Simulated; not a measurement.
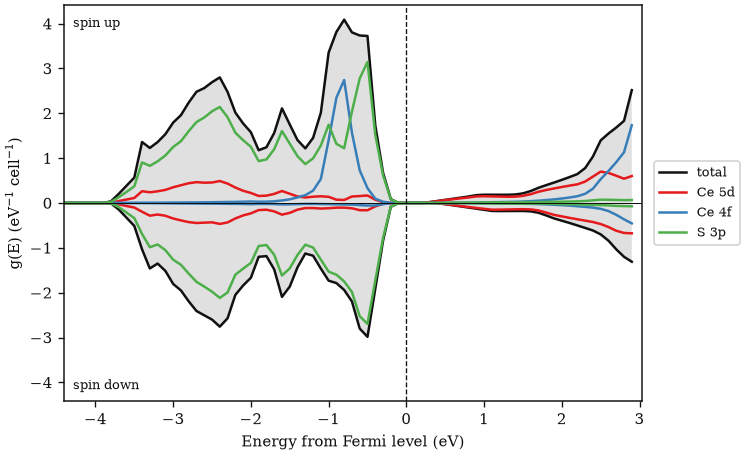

Density of states. Energies are counted from the Fermi level. The partial curves are projected on Löwdin-orthogonalised atomic shells. Spin-down states are drawn negative.

System: NaCeS₂, space group P4/mmm, 4 atoms in the cell, NaCeS2 type.

DFT PBEsol+U by linear response, scalar-relativistic, plane waves, PAW, spin-polarised, 6×6×4 k mesh, Gaussian smearing of 0.05 eV.

### What do the unequal spin channels mean for the moment?

The two spin channels differ: the cell has a net moment of 1.0 μB, with spin up in the majority.

The run may have settled in a state above the lowest, so this need not be the ground state.

The run behind this (4 atoms in its input) took 59 s on 4 threads of Arm Neoverse V1, with a peak memory of 0.88 GiB. The host was shared with other jobs. The program was a development build.
